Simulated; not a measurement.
## The hydrogen on a lattice site H_Se in CdSe (P6_3mc) at charge +1

Aim: the structure, spin and electronic states of H_Se in CdSe (P6_3mc) with charge +1. The model is a cell of 72 host atoms with 1 Se taken out and 1 H put in.

Method: plane-wave PAW DFT, r2SCAN; relaxation and single points of a defect supercell at fixed charge in a uniform background.

### 1. Starting point

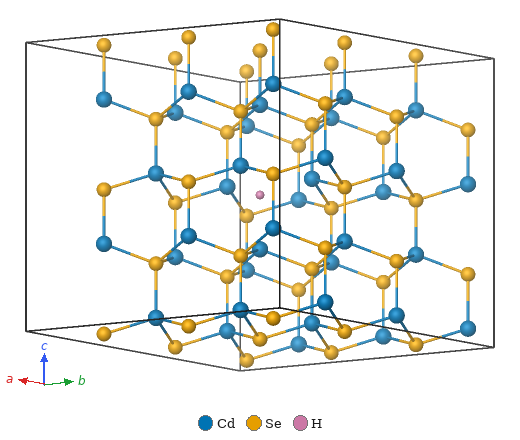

The starting structure, seen from a free direction (cadmium blue, selenium orange, hydrogen pink). Some periodic images of atoms are drawn too.

The cell holds 72 atoms: 36 Cd, 35 Se and 1 H. Its edges and angles: a = 13.023 Å, b = 13.023 Å, c = 14.159 Å, α = 90.0°, β = 90.0°, γ = 120.0°. It derives from CdSe (space group P6_3mc). Nearest the centre at fractional (0.556, 0.444, 0.438): H36 at 0.00 Å, Cd29 at 2.66 Å, Cd61 at 2.66 Å, Cd37 at 2.66 Å, Cd34 at 2.66 Å, Se27 at 4.34 Å, Se31 at 4.34 Å, Se59 at 4.34 Å. The cell carries charge +1.

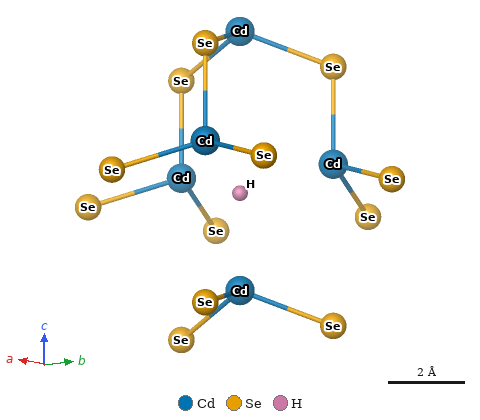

The atoms within 5 Å of the centre.

The host's dielectric constants go in as inputs: (8.02, 8.02, 8.09) for the electrons alone, (11.43, 11.43, 12.09) with the ions, computed on the host (DFPT, PBEsol, on the r2SCAN cell), and a cell off the functional's own equilibrium shifts the ionic part.

The cell's shortest repeat is 13.0 Å.

### 2. Relaxing the atoms, r2SCAN

Each atom starts 0.05 Å or so off its site in a random direction: a symmetric start keeps its symmetry, and would miss off-centre moves and Jahn–Teller distortions. Forces are taken at one point at (¼, ¼, ¼). The cell holds 1 electron fewer than the neutral one, with a uniform background that keeps it neutral on the whole.

qp1.relax/input.yaml

```yaml
crystal:
  lattice:
    - [13.02269577, 0.0, 0.0]
    - [-6.51134789, 11.27798537, 0.0]
    - [0.0, 0.0, 14.15932736]
  atoms:
    - { symbol: Cd, position: [0.11111111, 0.22222222, 2.861e-05] }
    - { symbol: Cd, position: [0.22222222, 0.11111111, 0.25002861] }
    - { symbol: Se, position: [0.11111111, 0.22222222, 0.18797139] }
    - { symbol: Se, position: [0.22222222, 0.11111111, 0.43797139] }
    - { symbol: Cd, position: [0.11111111, 0.22222222, 0.50002861] }
    - { symbol: Cd, position: [0.22222222, 0.11111111, 0.75002861] }
    - { symbol: Se, position: [0.11111111, 0.22222222, 0.68797139] }
    - { symbol: Se, position: [0.22222222, 0.11111111, 0.93797139] }
    - { symbol: Cd, position: [0.11111111, 0.55555556, 2.861e-05] }
    - { symbol: Cd, position: [0.22222222, 0.44444444, 0.25002861] }
    - { symbol: Se, position: [0.11111111, 0.55555556, 0.18797139] }
    - { symbol: Se, position: [0.22222222, 0.44444444, 0.43797139] }
    - { symbol: Cd, position: [0.11111111, 0.55555556, 0.50002861] }
    - { symbol: Cd, position: [0.22222222, 0.44444444, 0.75002861] }
    - { symbol: Se, position: [0.11111111, 0.55555556, 0.68797139] }
    - { symbol: Se, position: [0.22222222, 0.44444444, 0.93797139] }
    - { symbol: Cd, position: [0.11111111, 0.88888889, 2.861e-05] }
    - { symbol: Cd, position: [0.22222222, 0.77777778, 0.25002861] }
    - { symbol: Se, position: [0.11111111, 0.88888889, 0.18797139] }
    - { symbol: Se, position: [0.22222222, 0.77777778, 0.43797139] }
    - { symbol: Cd, position: [0.11111111, 0.88888889, 0.50002861] }
    - { symbol: Cd, position: [0.22222222, 0.77777778, 0.75002861] }
    - { symbol: Se, position: [0.11111111, 0.88888889, 0.68797139] }
    - { symbol: Se, position: [0.22222222, 0.77777778, 0.93797139] }
    - { symbol: Cd, position: [0.44444444, 0.22222222, 2.861e-05] }
    - { symbol: Cd, position: [0.55555556, 0.11111111, 0.25002861] }
    - { symbol: Se, position: [0.44444444, 0.22222222, 0.18797139] }
    - { symbol: Se, position: [0.55555556, 0.11111111, 0.43797139] }
    - { symbol: Cd, position: [0.44444444, 0.22222222, 0.50002861] }
    - { symbol: Cd, position: [0.55555556, 0.11111111, 0.75002861] }
    - { symbol: Se, position: [0.44444444, 0.22222222, 0.68797139] }
    - { symbol: Se, position: [0.55555556, 0.11111111, 0.93797139] }
    - { symbol: Cd, position: [0.44444444, 0.55555556, 2.861e-05] }
    - { symbol: Cd, position: [0.55555556, 0.44444444, 0.25002861] }
    - { symbol: Se, position: [0.44444444, 0.55555556, 0.18797139] }
    - { symbol: H, position: [0.55555556, 0.44444444, 0.43797139] }
    - { symbol: Cd, position: [0.44444444, 0.55555556, 0.50002861] }
    - { symbol: Cd, position: [0.55555556, 0.44444444, 0.75002861] }
    - { symbol: Se, position: [0.44444444, 0.55555556, 0.68797139] }
    - { symbol: Se, position: [0.55555556, 0.44444444, 0.93797139] }
    - { symbol: Cd, position: [0.44444444, 0.88888889, 2.861e-05] }
    - { symbol: Cd, position: [0.55555556, 0.77777778, 0.25002861] }
    - { symbol: Se, position: [0.44444444, 0.88888889, 0.18797139] }
    - { symbol: Se, position: [0.55555556, 0.77777778, 0.43797139] }
    - { symbol: Cd, position: [0.44444444, 0.88888889, 0.50002861] }
    - { symbol: Cd, position: [0.55555556, 0.77777778, 0.75002861] }
    - { symbol: Se, position: [0.44444444, 0.88888889, 0.68797139] }
    - { symbol: Se, position: [0.55555556, 0.77777778, 0.93797139] }
    - { symbol: Cd, position: [0.77777778, 0.22222222, 2.861e-05] }
    - { symbol: Cd, position: [0.88888889, 0.11111111, 0.25002861] }
    - { symbol: Se, position: [0.77777778, 0.22222222, 0.18797139] }
    - { symbol: Se, position: [0.88888889, 0.11111111, 0.43797139] }
    - { symbol: Cd, position: [0.77777778, 0.22222222, 0.50002861] }
    - { symbol: Cd, position: [0.88888889, 0.11111111, 0.75002861] }
    - { symbol: Se, position: [0.77777778, 0.22222222, 0.68797139] }
    - { symbol: Se, position: [0.88888889, 0.11111111, 0.93797139] }
    - { symbol: Cd, position: [0.77777778, 0.55555556, 2.861e-05] }
    - { symbol: Cd, position: [0.88888889, 0.44444444, 0.25002861] }
    - { symbol: Se, position: [0.77777778, 0.55555556, 0.18797139] }
    - { symbol: Se, position: [0.88888889, 0.44444444, 0.43797139] }
    - { symbol: Cd, position: [0.77777778, 0.55555556, 0.50002861] }
    - { symbol: Cd, position: [0.88888889, 0.44444444, 0.75002861] }
    - { symbol: Se, position: [0.77777778, 0.55555556, 0.68797139] }
    - { symbol: Se, position: [0.88888889, 0.44444444, 0.93797139] }
    - { symbol: Cd, position: [0.77777778, 0.88888889, 2.861e-05] }
    - { symbol: Cd, position: [0.88888889, 0.77777778, 0.25002861] }
    - { symbol: Se, position: [0.77777778, 0.88888889, 0.18797139] }
    - { symbol: Se, position: [0.88888889, 0.77777778, 0.43797139] }
    - { symbol: Cd, position: [0.77777778, 0.88888889, 0.50002861] }
    - { symbol: Cd, position: [0.88888889, 0.77777778, 0.75002861] }
    - { symbol: Se, position: [0.77777778, 0.88888889, 0.68797139] }
    - { symbol: Se, position: [0.88888889, 0.77777778, 0.93797139] }
  host:
    repeats: [3, 3, 2]
    atoms:
      - { symbol: Cd, position: [0.33333333, 0.66666667, 5.722e-05] }
      - { symbol: Cd, position: [0.66666667, 0.33333333, 0.50005722] }
      - { symbol: Se, position: [0.33333333, 0.66666667, 0.37594278] }
      - { symbol: Se, position: [0.66666667, 0.33333333, 0.87594278] }
total_charge: 1
basis:
  ecutwfc: 500
  xc_grid: 2
hamiltonian:
  xc: r2scan
  pseudopotentials: { kind: paw, paw: { folder: soft_1 } }
kpoints:
  mp_grid: { grid: [1, 1, 1], shift: [0.25, 0.25, 0.25] }
scf:
  occupations: { method: fixed }
  max_iter: 60
output:
  forces: true
  charged_corrections:
    epsilon: [8.02, 8.02, 8.09]
    static_epsilon: [11.43, 11.43, 12.09]
    defect_position: [0.555556, 0.444444, 0.437971]
relax:
  f_tol: 0.02
  max_steps: 80
  random_displacement: { amplitude: 0.05, seed: 818 }
checkpoint:
  write: "../qp1.relax.run"
  compress: false
  write_wavefunctions: true
  write_every: 100000
```

On the command line:

```console
$ dft run input.yaml --threads 5 --pin off --max-ram 37683MiB --backend cuda --events-out ev --progress --plain --runs-dir out
```

Numbers of over 12 decimals in the logs are rounded to 6 here.

Log:

```text
[... repeated set-up lines and file paths are left out, and long positions are rounded to six places ...]
Engine: dft, x86_64-unknown-linux-gnu
Pseudopotentials: kind: paw
Pseudopotential: Cd, paw, valence charge 20, recommended cutoff 500 eV (meta_gga), soft_1/Cd.paw
Pseudopotential: Se, paw, valence charge 16, recommended cutoff 500 eV (meta_gga), soft_1/Se.paw
Pseudopotential: H, paw, valence charge 1, recommended cutoff 500 eV (meta_gga), soft_1/H.paw
Functional definition: r2SCAN
  parameter k0 = 0.174
  parameter k1 = 0.065
  parameter a1 = 4.9479
  exchange = r2scan_x(k0 = k0, k1 = k1, a1 = a1)
  correlation = r2scan_c
device memory: the entry about to start is reckoned to put 10.9 GiB on a device that reports 78.6 GiB free
GPU FFT provider: cuFFT
GPU libraries: cuBLAS 13.8.2, cuFFT 12.4.0, cuSOLVER 12.3.4
Crystal: 72 atoms, lattice volume = 2079.577 Å³
Basis set: ecut = 500 eV, 52785 PW (Γ), exchange–correlation on 192×192×216 points (8 copies of the dense FFT grid, shifted against one another)
Bands: 768, of which v1, the nominal top of the filled ones, is band 640 counted from 1 (639 counted from 0)
Symmetry: 1 space group operations
k-points: 1
Non-local potential: Cd, projectors of the file, l = 0: 3, l = 1: 2, l = 2: 2, l = 3: 1
Non-local potential: Se, projectors of the file, l = 0: 2, l = 1: 2, l = 2: 3, l = 3: 1
Non-local potential: H, projectors of the file, l = 0: 2, l = 1: 1
PAW form: soft (Blöchl's): semilocal exchange-correlation on the pseudo side does not see the compensation charge
PAW frozen core: Cd, regenerated for the run's functional (the file was generated under x = pbe(κ = 0.804, μ = 0.219515), c = pbe(β = 0.066725))
PAW frozen core: Se, regenerated for the run's functional (the file was generated under x = pbe(κ = 0.804, μ = 0.219515), c = pbe(β = 0.066725))
PAW one-centre angular grid: Cd, 590 points (default); XC on 160 Gauss nodes
PAW one-centre angular grid: Se, 590 points (default); XC on 160 Gauss nodes
PAW one-centre angular grid: H, 302 points (default); XC on 160 Gauss nodes
Initial density: superposition of atomic densities (chi_scale 0.1, normalization cell), built separately for each of the 2 bonded fragments (scf.initial_density.interfragment_charge_transfer: auto; true builds it for the cell as a whole; [...]
Initial wavefunctions: pseudopotential atomic-orbital guess
GPU buffer pool allocated for 995328 grid points (all kernels)
GPU transforms: local potential and band sums: pruned to the plane-wave sphere, on 96×96×108
Functional: x = r2scan, c = r2scan; τ floored in thin density (d = 2e-4 eV/Å³)
SCF iter   1: F=—  HF=-489482.684073 eV  |F-HF|=—  |Δ(HF+E_count)|=         —  Δρ=5.24e-2  dr2=5.46e1  dr2_τ=9.81e-2  ethr=3.10e-3  ⟨swp⟩=5.0  Hψ=2100  notcnv=0  defer=125
preconditioner: auto → Resta (q_TF=auto, 2.516 Å⁻¹)  ε∞=3.5  [insulator: Δε(μ)=1.587 eV  Ē_g=13.146 eV  n_scr=562 (ndim 8)  ℏωp=20.6 eV  f_vac=0.175  ε∞_Penn≈3.5]
SCF iter   2: F=—  HF=-489467.546036 eV  |F-HF|=—  |Δ(HF+E_count)|=    1.51e1  Δρ=1.98e-2  dr2=5.86e0  dr2_τ=5.53e-1  ethr=3.10e-3  ⟨swp⟩=3.0  Hψ=1147  notcnv=0  defer=125
SCF iter   3: F=—  HF=-489466.985584 eV  |F-HF|=—  |Δ(HF+E_count)|=   5.60e-1  Δρ=8.21e-3  dr2=9.40e-1  dr2_τ=1.29e-2  ethr=4.58e-4  ⟨swp⟩=3.0  Hψ=1497  notcnv=0  defer=125
SCF iter   4: F=—  HF=-489467.071894 eV  |F-HF|=—  |Δ(HF+E_count)|=   8.63e-2  Δρ=1.21e-3  dr2=5.38e-2  dr2_τ=1.03e-3  ethr=7.35e-5  ⟨swp⟩=2.0  Hψ=1116  notcnv=0  defer=125
SCF iter   5: F=—  HF=-489467.084269 eV  |F-HF|=—  |Δ(HF+E_count)|=   1.24e-2  Δρ=5.70e-4  dr2=7.02e-3  dr2_τ=3.25e-4  ethr=4.20e-6  ⟨swp⟩=3.0  Hψ=1143  notcnv=0  defer=126
SCF iter   6: F=—  HF=-489467.090924 eV  |F-HF|=—  |Δ(HF+E_count)|=   6.66e-3  Δρ=2.08e-4  dr2=1.16e-3  dr2_τ=3.36e-5  ethr=5.49e-7  ⟨swp⟩=2.0  Hψ=1261  notcnv=0  defer=126
SCF iter   7: F=—  HF=-489467.091701 eV  |F-HF|=—  |Δ(HF+E_count)|=   7.77e-4  Δρ=4.55e-5  dr2=5.93e-5  dr2_τ=1.70e-6  ethr=9.06e-8  ⟨swp⟩=2.0  Hψ=967  notcnv=0  defer=126
SCF iter   8: F=—  HF=-489467.091728 eV  |F-HF|=—  |Δ(HF+E_count)|=   2.72e-5  Δρ=1.97e-5  dr2=1.14e-5  dr2_τ=2.96e-7  ethr=7.81e-10  ⟨swp⟩=4.0  Hψ=2545  notcnv=0
SCF iter   9: F=-489467.091729 eV  HF=-489467.091729 eV  |F-HF|=4.29e-7  |Δ(HF+E_count)|=   1.67e-7  Δρ=5.53e-6  dr2=8.71e-7  dr2_τ=3.70e-8  ethr=7.81e-10  ⟨swp⟩=3.0  Hψ=2020  notcnv=0
SCF 1 converged in 9 iterations: F = -489467.091729 eV  dr2 = 8.71e-7
  greatest PAW one-centre occupation: 1.002 electrons in one spin orbital (limit 2), on the Cd atom at site 52 (counted from 0), in its partial waves of l = 0
relax step   1: F+E_penalty+E_count = -489467.09172906 eV  Δ(F+E_penalty+E_count) = +0.000e0 eV  max|allowed force component| = 6.542e-1 eV/Å  Δτ_max = 0.0000 Å  (9 SCF iters, dr2 threshold 1.00e-5 eV, accepted)
[... the SCF cycles and remarks between the steps are left out from here to the last step ...]
relax step   2: F+E_penalty+E_count = -489467.51264049 eV  Δ(F+E_penalty+E_count) = -4.209e-1 eV  max|allowed force component| = 7.334e-1 eV/Å  Δτ_max = 0.1914 Å  (7 SCF iters, dr2 threshold 2.67e-5 eV, accepted)
relax step   3: F+E_penalty+E_count = -489467.82520873 eV  Δ(F+E_penalty+E_count) = -3.126e-1 eV  max|allowed force component| = 3.564e-1 eV/Å  Δτ_max = 0.1744 Å  (7 SCF iters, dr2 threshold 3.36e-5 eV, accepted)
relax step   4: F+E_penalty+E_count = -489468.02029662 eV  Δ(F+E_penalty+E_count) = -1.951e-1 eV  max|allowed force component| = 2.974e-1 eV/Å  Δτ_max = 0.1991 Å  (6 SCF iters, dr2 threshold 3.00e-5 eV, accepted)
relax step   5: F+E_penalty+E_count = -489468.16970909 eV  Δ(F+E_penalty+E_count) = -1.494e-1 eV  max|allowed force component| = 3.089e-1 eV/Å  Δτ_max = 0.1963 Å  (6 SCF iters, dr2 threshold 2.09e-5 eV, accepted)
relax step   6: F+E_penalty+E_count = -489468.28202264 eV  Δ(F+E_penalty+E_count) = -1.123e-1 eV  max|allowed force component| = 1.699e-1 eV/Å  Δτ_max = 0.2000 Å  (6 SCF iters, dr2 threshold 6.65e-5 eV, accepted)
relax step   7: F+E_penalty+E_count = -489468.32470109 eV  Δ(F+E_penalty+E_count) = -4.268e-2 eV  max|allowed force component| = 8.636e-2 eV/Å  Δτ_max = 0.2000 Å  (7 SCF iters, dr2 threshold 8.73e-6 eV, accepted)
relax step   8: F+E_penalty+E_count = -489468.33032181 eV  Δ(F+E_penalty+E_count) = -5.621e-3 eV  max|allowed force component| = 6.101e-2 eV/Å  Δτ_max = 0.0782 Å  (7 SCF iters, dr2 threshold 1.93e-6 eV, accepted)
relax step   9: F+E_penalty+E_count = -489468.33445347 eV  Δ(F+E_penalty+E_count) = -4.132e-3 eV  max|allowed force component| = 3.136e-2 eV/Å  Δτ_max = 0.0433 Å  (8 SCF iters, dr2 threshold 9.62e-7 eV, accepted)
SCF iter   1: F=—  HF=-489468.262504 eV  |F-HF|=—  |Δ(HF+E_count)|=         —  Δρ=5.64e-4  dr2=6.56e-3  dr2_τ=8.28e-2  ethr=5.60e-6  ⟨swp⟩=5.0  Hψ=1797  notcnv=0  defer=126
SCF iter   2: F=—  HF=-489468.306217 eV  |F-HF|=—  |Δ(HF+E_count)|=   4.37e-2  Δρ=2.30e-4  dr2=5.27e-4  dr2_τ=8.44e-5  ethr=5.12e-7  ⟨swp⟩=3.0  Hψ=1604  notcnv=0  defer=126
SCF iter   3: F=—  HF=-489468.307394 eV  |F-HF|=—  |Δ(HF+E_count)|=   1.18e-3  Δρ=1.06e-4  dr2=1.33e-4  dr2_τ=1.39e-5  ethr=4.11e-8  ⟨swp⟩=2.0  Hψ=1282  notcnv=0  defer=126
SCF iter   4: F=—  HF=-489468.335185 eV  |F-HF|=—  |Δ(HF+E_count)|=   2.78e-2  Δρ=5.04e-5  dr2=4.42e-5  dr2_τ=1.96e-6  ethr=1.04e-8  ⟨swp⟩=2.0  Hψ=1282  notcnv=0  defer=124
SCF iter   5: F=—  HF=-489468.335195 eV  |F-HF|=—  |Δ(HF+E_count)|=   9.87e-6  Δρ=1.87e-5  dr2=8.99e-6  dr2_τ=1.28e-7  ethr=3.45e-9  ⟨swp⟩=2.0  Hψ=1282  notcnv=0  defer=124
SCF iter   6: F=—  HF=-489468.335195 eV  |F-HF|=—  |Δ(HF+E_count)|=   8.67e-8  Δρ=9.09e-6  dr2=2.29e-6  dr2_τ=8.44e-9  ethr=7.02e-10  ⟨swp⟩=2.0  Hψ=1282  notcnv=0  defer=124
SCF iter   7: F=—  HF=-489468.335195 eV  |F-HF|=—  |Δ(HF+E_count)|=   1.87e-7  Δρ=3.16e-6  dr2=2.47e-7  dr2_τ=2.78e-9  ethr=1.79e-10  ⟨swp⟩=2.0  Hψ=1282  notcnv=0  defer=124
SCF iter   8: F=-489468.335195 eV  HF=-489468.335195 eV  |F-HF|=4.60e-9  |Δ(HF+E_count)|=   2.19e-8  Δρ=6.27e-7  dr2=7.82e-9  dr2_τ=2.85e-10  ethr=7.81e-12  ⟨swp⟩=4.0  Hψ=2375  notcnv=0
SCF 10 converged in 8 iterations: F = -489468.335195 eV  dr2 = 7.82e-9
relax step  10: F+E_penalty+E_count = -489468.33519456 eV  Δ(F+E_penalty+E_count) = -7.411e-4 eV  max|allowed force component| = 9.232e-3 eV/Å  Δτ_max = 0.0140 Å  (8 SCF iters, accepted)
NSCF: frozen V_eff on 1 k-points
the band table was solved once a step of the walk had ended and its energy, with any forces and stress, was formed, with the checks that follow a solve (3069 applications of the Hamiltonian). They found nothing against the state; [...]
iter 1 solved again at ethr=1.00e-12 eV; its pass at ethr=3.10e-3 eV (dr2=8.02e-9 eV) is discarded
SCF iter   1: F=—  HF=-489468.335194 eV  |F-HF|=—  |Δ(HF+E_count)|=         —  Δρ=6.23e-7  dr2=7.72e-9  dr2_τ=2.83e-10  ethr=1.00e-12  ⟨swp⟩=2.0  Hψ=2773  notcnv=0
SCF iter   2: F=-489468.335194 eV  HF=-489468.335194 eV  |F-HF|=4.07e-10  |Δ(HF+E_count)|=   1.16e-9  Δρ=2.43e-7  dr2=1.74e-9  dr2_τ=7.03e-11  ethr=1.00e-12  ⟨swp⟩=3.0  Hψ=1945  notcnv=0
SCF 11 converged in 2 iterations: F = -489468.335194 eV  dr2 = 1.74e-9
NSCF: frozen V_eff on 1 k-points
the band table was solved once a step of the walk had ended and its energy, with any forces and stress, was formed, with the checks that follow a solve (2361 applications of the Hamiltonian). They found nothing against the state; [...]
SCF converged after 2 iterations
Free energy (F): -489468.335194 eV
Harris-Foulkes:  -489468.335194 eV  (|F-HF|=4.07e-10)
Internal energy: -489468.335194 eV  (E = F + TS)
E sigma→0 (E₀):  -489468.335194 eV
Fermi energy:    6.289157 eV
--- Per-component energies (eV) ---
  E_band       = -33819.407516
  E_kinetic    = 19740.702169
  E_local      = -241358.053984  (includes V_loc(G=0)·N_el)
  E_nonlocal   = -8016.550126
  E_hartree    = 117091.339726
  E_xc         = -8171.000501
  E_vxc        = -11190.204390  (∫ρ·V_xc dr)
  E_paw        = -223357.220058  (= ΣΔE_a)
  E_vpaw       = -27882.490703  (= ΣTr[D̂ρ^β])
  E_aug_tail   = 0.000118  (compensation charges beyond the density's cutoff)
  E_vtau       = 704.510349  (kinetic-family band-sum trace: ∫τ·v_τ [+ j·A + Jᵃ·Aᵃ] dr)
  E_ewald      = -145315.454405
  E_core_change = -82.098131  (= ΣΔE_core)
  E_smearing   = -0.000000  (= −TS)
  E_closure    = 0.000000  (closes the sum)
  E_deformation_potential = 12.400730  (in the stress; not in F)
  Σ components = -489468.335194   (vs F -489468.335194, Δ=0.00e0)
--- Forces (eV/Å), atoms counted from 1 ---
  atom   1  Cd     0.00142220    -0.00047175     0.00107491
  atom   2  Cd     0.00415224     0.00147097    -0.00215527
  [... 24 atoms left out ...]
  atom  27  Se    -0.00556133    -0.00287637    -0.00679497
  [... 1 atom left out ...]
  atom  29  Cd    -0.00283004     0.00079772    -0.00404585
  [... 1 atom left out ...]
  atom  31  Se     0.00122889    -0.00610182     0.00765597
  [... 2 atoms left out ...]
  atom  34  Cd     0.00445318    -0.00101908     0.00390135
  [... 1 atom left out ...]
  atom  36  H     -0.00075093     0.00027659     0.00063322
  atom  37  Cd     0.00665778    -0.00396620     0.00545652
  [... 1 atom left out ...]
  atom  39  Se    -0.00418050     0.00228391     0.00089258
  [... 19 atoms left out ...]
  atom  59  Se    -0.00087602     0.00484951    -0.00696105
  [... 1 atom left out ...]
  atom  61  Cd    -0.00214589     0.00220066    -0.00428411
  [... 1 atom left out ...]
  atom  63  Se     0.00573562     0.00212218     0.00791655
  [... 9 atoms left out ...]
  max |Σ_I F_I| component: 5.06e-4 eV/Å
--- Charged-cell corrections in eV (Makov–Payne, q = +1.000 e, ε = [11.430, 11.430, 12.090]) ---
  F (periodic)     = -489468.335194  (uncorrected; the corrections below are reported, never added to it)
  E_corr1          = +0.137775  (monopole, q²α_M/2ε̄L, of the cell on which ε is isotropic)
  F Makov-Payne    = -489468.197419  (F + E_corr1; no measured alignment; for a localised charge, not one spread in a band: unchecked)
  no potential alignment in this run, which stands beside a crystal: run the host's input off dft write-host-input, and read the two finished runs by dft place-levels (neither reads a slab, a wire or a sheet, whose cell leaves a vacuum)
--- Band table (eV) ---
  k-point 0: bands = ["-98.3048", "-98.3040", "-98.0216", "-98.0066", [... 760 left out ...] "14.8414", "14.8538", "14.8916", "14.9422"]
--- Relaxed structure (10 steps of the walk, 10 accepted, 0 SCFs on fresh bases) ---
  F+E_penalty+E_count = -489468.33519456 eV   max|allowed force component| = 9.232e-3 eV/Å
  atoms:
    - { symbol: Cd, position: [0.110464, 0.224201, -0.002011] }
    - { symbol: Cd, position: [0.223185, 0.111504, 0.244325] }
    [... 24 atoms left out ...]
    - { symbol: Se, position: [0.449060, 0.235722, 0.195960] }
    [... 1 atom left out ...]
    - { symbol: Cd, position: [0.417712, 0.167335, 0.514573] }
    [... 1 atom left out ...]
    - { symbol: Se, position: [0.445052, 0.219585, 0.692154] }
    [... 2 atoms left out ...]
    - { symbol: Cd, position: [0.544526, 0.454337, 0.271402] }
    [... 1 atom left out ...]
    - { symbol: H, position: [0.525977, 0.473237, 0.404424] }
    - { symbol: Cd, position: [0.453859, 0.545578, 0.477879] }
    [... 1 atom left out ...]
    - { symbol: Se, position: [0.447427, 0.551831, 0.670866] }
    [... 19 atoms left out ...]
    - { symbol: Se, position: [0.763332, 0.549958, 0.196227] }
    [... 1 atom left out ...]
    - { symbol: Cd, position: [0.832139, 0.581589, 0.514679] }
    [... 1 atom left out ...]
    - { symbol: Se, position: [0.779695, 0.554213, 0.692242] }
    [... 9 atoms left out ...]
```

Elapsed: 28 s, on 1 × NVIDIA H100 80GB HBM3 with 5 threads of AMD EPYC 7R13 (Zen 3), shared host; peak memory 4.1 GiB; 41 s of CPU time.

(Part 1 of 2 ends here.)

[Logs are printed without paths, hosts, clocks, repeated set-up lines and the standing remarks that a program may print on its own settings, such as how far it seeks lower states.]

[Hosts, paths, dates, database ids (printed as entryN), source tags and the programs' standing remarks are cut or masked in the printed files.]

[A defect's name tells the site on which it was built; relaxed atoms can leave that site.]

[For some hosts the program warned that the k-mesh of the response run may be too coarse for force constants and the static dielectric constant; such warnings are not shown here.]
